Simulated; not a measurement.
Ti2AlC: single-point calculation

The run: single-point calculation of Ti2AlC (8 atoms in the cell). Method and program: DFT r2SCAN, scalar-relativistic, plane waves, PAW, no spin polarisation.

The structure derives from a Materials Project entry. Figures and captions count atoms from 1; the log counts them from 0 in places.

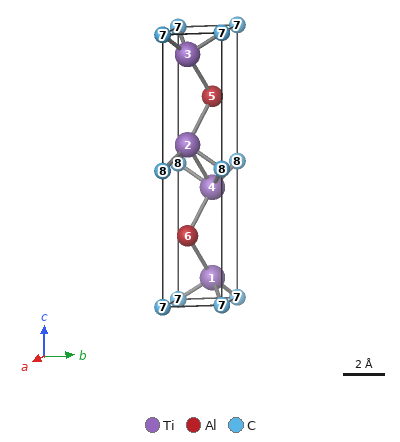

**Figure 1.** The structure as given in the input (ball-and-stick view of the cell of the calculation, seen slightly off an axis; atoms are numbered from 1 in the order of the input). An atom can appear more than once, as a periodic image.

Summary:

- outcome: converged
- space group (tolerance 0.01 Å): P6₃/mmc (194)
- electrons treated: 62
- free energy: −11608.1172 eV
- Fermi energy: 11.742 eV
- gap on the k-point mesh: none (metallic)
- pressure: −0.32 GPa
- largest force (length of the vector): 0.121 eV/Å
- hardware: 2 threads of Arm Neoverse V1, 24 GiB of memory available, shared host
- wall time: 6.6 s (CPU time 11 s)
- peak memory: 0.66 GiB

The input:
```yaml
crystal:
  lattice:
    - [3.0574483753, 0.0, 0.0]
    - [-1.5287241876, 2.6478279638, 0.0]
    - [0.0, 0.0, 13.68598019]
  atoms:
    - { symbol: Ti, position: [0.33333333, 0.66666667, 0.08401311] }
    - { symbol: Ti, position: [0.66666667, 0.33333333, 0.58401311] }
    - { symbol: Ti, position: [0.66666667, 0.33333333, 0.91598689] }
    - { symbol: Ti, position: [0.33333333, 0.66666667, 0.41598689] }
    - { symbol: Al, position: [0.33333333, 0.66666667, 0.75] }
    - { symbol: Al, position: [0.66666667, 0.33333333, 0.25] }
    - { symbol: C, position: [0.0, 0.0, 0.0] }
    - { symbol: C, position: [0.0, 0.0, 0.5] }
basis:
  ecutwfc: 500
kpoints:
  mp_grid: { grid: [6, 6, 2] }
hamiltonian:
  xc: r2scan
scf:
  occupations: { method: gaussian, width: 0.1 }
output:
  forces: true
  stress: true
  eigenvalues: true
```

Launch command:
```bash
dft run input.yaml --threads 2 --pin off --max-ram 5120MiB --backend cpu --events-out ev --progress --plain --runs-dir out
```

The program's output:
```
Engine: dft, aarch64-unknown-linux-gnu
Pseudopotentials: kind: paw
Pseudopotential: Ti, paw, valence charge 12, recommended cutoff 500 eV (meta_gga), Ti.paw
Pseudopotential: Al, paw, valence charge 3, recommended cutoff 500 eV (meta_gga), Al.paw
Pseudopotential: C, paw, valence charge 4, recommended cutoff 500 eV (meta_gga), C.paw
Functional definition: r2SCAN
  parameter k0 = 0.174
  parameter k1 = 0.065
  parameter a1 = 4.9479
  exchange = r2scan_x(k0 = k0, k1 = k1, a1 = a1)
  correlation = r2scan_c
Crystal: 8 atoms, lattice volume = 110.796 Å³
Basis set: ecut = 500 eV, 2821 PW (Γ), exchange–correlation on 96×96×400 points (64 copies of the dense FFT grid, shifted against one another)
Bands: 39, of which v1, the nominal top of the filled ones, is band 31 counted from 1 (30 counted from 0)
Symmetry: 24 space group operations
Space group: P63/mmc (ITA 194), of the structure as read, at distance tolerance 4.8e-5 Å
k-points: 14 of 72
Non-local potential: Ti, projectors of the file, l = 0: 3, l = 1: 2, l = 2: 3, l = 3: 1
Non-local potential: Al, projectors of the file, l = 0: 2, l = 1: 2, l = 2: 1
Non-local potential: C, projectors of the file, l = 0: 2, l = 1: 2, l = 2: 1
PAW form: soft (Blöchl's): semilocal exchange-correlation on the pseudo side does not see the compensation charge
PAW frozen core: Ti, regenerated for the run's functional (the file was generated under x = pbe(κ = 0.804, μ = 0.2195149727645171), c = pbe(β = 0.06672455060314922))
PAW frozen core: Al, regenerated for the run's functional (the file was generated under x = pbe(κ = 0.804, μ = 0.2195149727645171), c = pbe(β = 0.06672455060314922))
PAW frozen core: C, regenerated for the run's functional (the file was generated under x = pbe(κ = 0.804, μ = 0.2195149727645171), c = pbe(β = 0.06672455060314922))
PAW one-centre angular grid: Ti, 590 points (default); XC on 160 Gauss nodes
PAW one-centre angular grid: Al, 302 points (default); XC on 160 Gauss nodes
PAW one-centre angular grid: C, 302 points (default); XC on 239 of its mesh's 2573 points in the sphere
Initial density: superposition of atomic densities (neutral atoms: chi_scale 0, normalization atom), corrected by the library's trained network
Initial wavefunctions: pseudopotential atomic-orbital guess
Functional: x = r2scan, c = r2scan; τ floored in thin density (d = 2e-4 eV/Å³)
SCF iter   1: F=—  HF=-11608.013367 eV  |F-HF|=—  |Δ(HF+E_count)|=         —  Δρ=1.70e-2  dr2=4.20e-1  dr2_τ=3.50e-1  ethr=1.77e-3  ⟨swp⟩=5.8  Hψ=2289  notcnv=0
preconditioner: auto → Kerker (q_TF=auto, 2.477 Å⁻¹)  [metal: Δε(μ)=0.060 eV  Ē_g=5.981 eV  σ=0.100 eV  W_gap=0.32  n_scr=28 (ndim 8)  ℏωp=19.3 eV  f_vac=0.000  D(μ)=2.52/eV (n_scr^D=8)]
SCF iter   2: F=—  HF=-11608.113539 eV  |F-HF|=—  |Δ(HF+E_count)|=   1.00e-1  Δρ=4.25e-3  dr2=2.90e-2  dr2_τ=6.39e-3  ethr=6.77e-4  ⟨swp⟩=3.6  Hψ=1200  notcnv=0  defer=31
preconditioner: auto → Resta (q_TF=auto, 2.477 Å⁻¹)  ε∞=12.0  [insulator: Δε(μ)=0.321 eV  Ē_g=5.822 eV  σ=0.100 eV  W_gap=0.51  n_scr=28 (ndim 8)  ℏωp=19.3 eV  f_vac=0.000  D(μ)=2.76/eV (n_scr^D=8)  ε∞_Penn≈12.0]
SCF iter   3: F=—  HF=-11608.115266 eV  |F-HF|=—  |Δ(HF+E_count)|=   1.73e-3  Δρ=2.37e-3  dr2=6.99e-3  dr2_τ=3.96e-4  ethr=4.68e-5  ⟨swp⟩=1.7  Hψ=581  notcnv=0  defer=17
automatic band count: iteration 3 solves 38 bands in place of 39: the levels show a gap, and the empty bands left out lie too high to hold charge; the band table lists the bands solved (type scf.n_extra_bands for more)
SCF iter   4: F=—  HF=-11608.117189 eV  |F-HF|=—  |Δ(HF+E_count)|=   1.92e-3  Δρ=4.22e-4  dr2=2.02e-4  dr2_τ=4.89e-6  ethr=1.13e-5  ⟨swp⟩=2.0  Hψ=677  notcnv=0  defer=17
SCF iter   5: F=—  HF=-11608.117241 eV  |F-HF|=—  |Δ(HF+E_count)|=   5.25e-5  Δρ=7.51e-5  dr2=5.87e-6  dr2_τ=3.47e-7  ethr=3.26e-7  ⟨swp⟩=2.0  Hψ=716  notcnv=0  defer=17
SCF iter   6: F=—  HF=-11608.117238 eV  |F-HF|=—  |Δ(HF+E_count)|=   2.91e-6  Δρ=2.84e-5  dr2=1.11e-6  dr2_τ=1.55e-7  ethr=9.47e-9  ⟨swp⟩=2.3  Hψ=813  notcnv=0  defer=17
SCF iter   7: F=-11608.117238 eV  HF=-11608.117238 eV  |F-HF|=1.66e-8  |Δ(HF+E_count)|=   1.42e-7  Δρ=6.12e-6  dr2=5.47e-8  dr2_τ=4.32e-9  ethr=1.61e-10  ⟨swp⟩=6.7  Hψ=2313  notcnv=0
SCF 1 converged in 7 iterations: F = -11608.117238 eV  dr2 = 5.47e-8
  greatest PAW one-centre occupation: 1.001 electrons in one spin orbital (limit 2), on the Ti atom at site 2 (counted from 0), in its partial waves of l = 1
SCF converged after 7 iterations
Free energy (F): -11608.117238 eV
Harris-Foulkes:  -11608.117238 eV  (|F-HF|=1.66e-8)
Internal energy: -11608.102742 eV  (E = F + TS)
E sigma→0 (E₀):  -11608.109990 eV
Entropy (-TS):   -0.014496 eV (-1.812 meV/atom)
Fermi energy:    11.741997 eV
--- Per-component energies (eV) ---
  E_band       = -692.192795
  E_kinetic    = 1318.052304
  E_local      = -5497.938223  (includes V_loc(G=0)·N_el)
  E_nonlocal   = 95.558191
  E_hartree    = 2406.431697
  E_xc         = -544.363220
  E_vxc        = -730.190333  (∫ρ·V_xc dr)
  E_paw        = -5372.178365  (= ΣΔE_a)
  E_vpaw       = -736.272572  (= ΣTr[D̂ρ^β])
  E_aug_tail   = 0.000372  (compensation charges beyond the density's cutoff)
  E_vtau       = 45.731856  (kinetic-family band-sum trace: ∫τ·v_τ [+ j·A + Jᵃ·Aᵃ] dr)
  E_ewald      = -4012.481905
  E_core_change = -1.183592  (= ΣΔE_core)
  E_smearing   = -0.014496  (= −TS)
  E_closure    = -0.000000  (closes the sum)
  Σ components = -11608.117238   (vs F -11608.117238, Δ=0.00e0)
--- Forces (eV/Å), atoms counted from 1 ---
  atom   1  Ti    -0.00000000     0.00000000    -0.12103498
  atom   2  Ti     0.00000000    -0.00000000    -0.12103498
  atom   3  Ti     0.00000000    -0.00000000     0.12103498
  atom   4  Ti    -0.00000000     0.00000000     0.12103498
  atom   5  Al    -0.00000000     0.00000000     0.00000000
  atom   6  Al     0.00000000    -0.00000000     0.00000000
  atom   7  C     -0.00000000     0.00000000     0.00000000
  atom   8  C     -0.00000000    -0.00000000     0.00000000
  max |Σ_I F_I| component: 7.29e-17 eV/Å
--- Stress (GPa, compression-positive) ---
       -0.589080      -0.000000       0.000000
        0.000000      -0.589080       0.000000
        0.000000       0.000000       0.204778
  P = ⅓ Tr σ = -0.3245 GPa (-3.245 kbar)
--- Band table (eV; the first three rows and the last of 14) ---
  k-point 0: bands = ["-47.4188", "-47.4187", "-47.3469", "-47.3468", "-22.8798", "-22.8772", "-22.4862", "-22.4833", "-22.4083", "-22.4083", "-22.4082", "-22.4082", "-22.3609", "-22.3609", "-22.3609", "-22.3609", "-0.5114", "-0.4370", "3.1633", "3.6589", "5.8604", "6.9174", "9.0133", "9.0901", "9.0901", "9.0936", "9.0936", "10.1145", "12.0073", "12.3867", "12.6232", "12.6232", "12.6431", "12.6431", "13.4412", "13.4412", "13.4901", "13.4901"]
  k-point 1: bands = ["-47.4188", "-47.4188", "-47.3469", "-47.3469", "-22.8785", "-22.8785", "-22.4848", "-22.4848", "-22.4083", "-22.4083", "-22.4083", "-22.4083", "-22.3609", "-22.3609", "-22.3609", "-22.3609", "-0.4751", "-0.4751", "3.3850", "3.3850", "6.3599", "6.3599", "9.0918", "9.0918", "9.0918", "9.0918", "9.5885", "9.5885", "12.2283", "12.2283", "12.6330", "12.6330", "12.6330", "12.6330", "13.4650", "13.4650", "13.4650", "13.4650"]
  k-point 2: bands = ["-47.4022", "-47.4021", "-47.3387", "-47.3387", "-22.8533", "-22.8511", "-22.5483", "-22.5469", "-22.4552", "-22.4541", "-22.4416", "-22.4416", "-22.4358", "-22.4353", "-22.3704", "-22.3703", "-0.1392", "-0.0895", "3.7682", "4.1166", "6.4894", "7.4109", "7.9652", "8.4472", "9.1375", "9.1411", "9.7378", "10.1978", "11.7791", "11.8585", "12.0183", "12.6013", "12.6576", "12.9312", "12.9805", "13.2749", "13.4461", "13.5017"]
  k-point 13: bands = ["-47.3268", "-47.3268", "-47.3267", "-47.3267", "-22.7433", "-22.7433", "-22.7395", "-22.7395", "-22.7390", "-22.7390", "-22.5780", "-22.5780", "-22.4951", "-22.4951", "-22.4944", "-22.4944", "1.1299", "1.1299", "7.4883", "7.4883", "7.5408", "7.5408", "8.5964", "8.5964", "9.2490", "9.2490", "9.8638", "9.8638", "10.2447", "10.2447", "10.7456", "10.7456", "11.9581", "11.9581", "13.5223", "13.5223", "14.1841", "14.1841"]
```

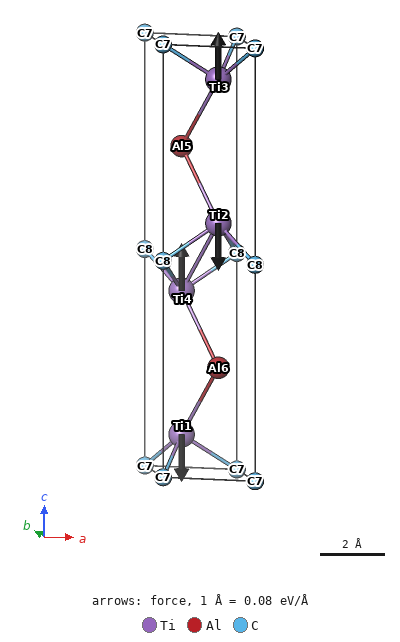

**Figure 2.** Forces on the atoms as black arrows (ball-and-stick view of the cell of the calculation, seen slightly off an axis; atoms are numbered from 1 in the order of the input). The largest act on all 4 Ti atoms (0.12 eV/Å). The geometry is not a stationary point of this energy.

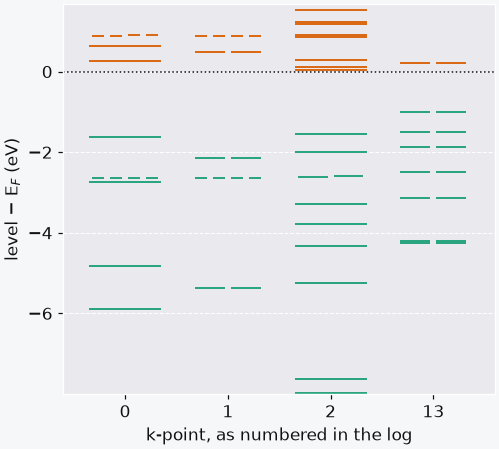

**Figure 3.** Kohn–Sham levels near the Fermi level (dotted) at the few k-points that the log prints; levels within 0.02 eV of each other stand side by side. The system is metallic on the full mesh.
